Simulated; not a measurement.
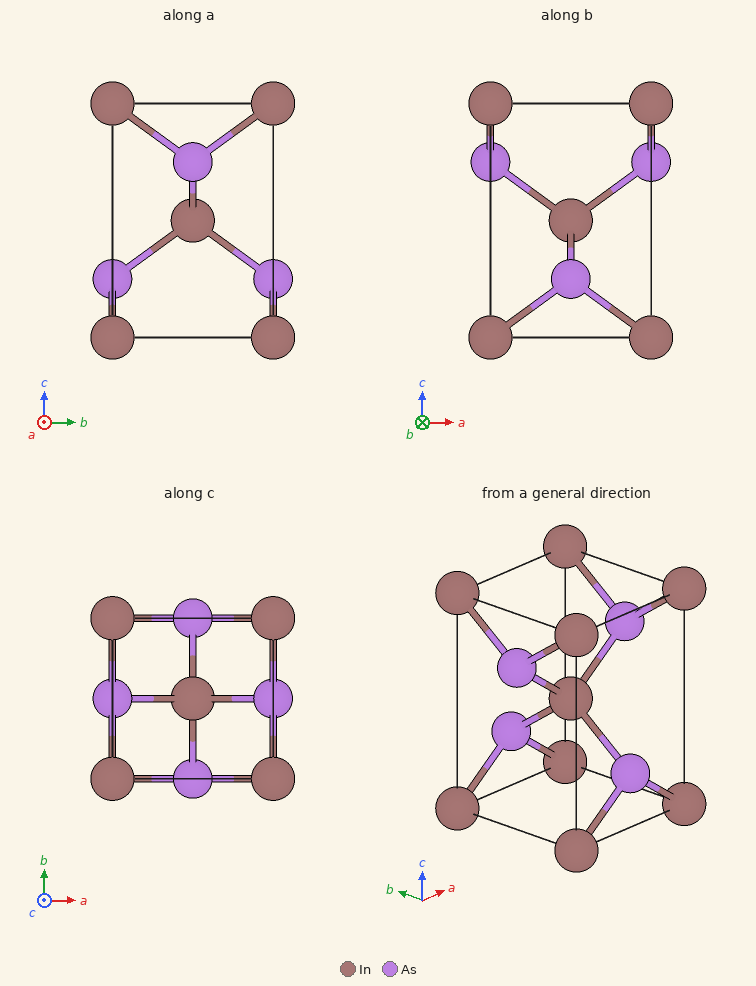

The figure gives a ball-and-stick picture of the atoms, viewed along the a axis, along the b axis, along the c axis and from a general direction. Thin lines show the conventional unit cell, with boundary atoms drawn in all their periodic places.

Count the atoms and give the formula.

InAs. The cell holds 2 In, 2 As, counting shared atoms by their share.

Name the space group.

I-4m2 (No. 119), with In on 2a and As on 2d.

To which atoms is each In bonded?

Four As in a tetrahedral arrangement.

What is the topology of the bonding, in broad terms?

The bonds build a three-dimensional framework.

Its origin is a structure as deposited in the Crystallography Open Database. The cell was then strained or its atoms displaced on purpose. The atoms were relaxed in a fixed cell with DFT, PBE, plane-wave PAW, scalar-relativistic, frozen cores.

Cost: the run behind this (2 atoms in its input) needed 79 s of wall time on one thread of Intel Xeon at 2.5 GHz (Skylake/Cascade Lake), with a peak memory of 0.56 GiB. The host was shared, so the time is rough. The program was a development build.
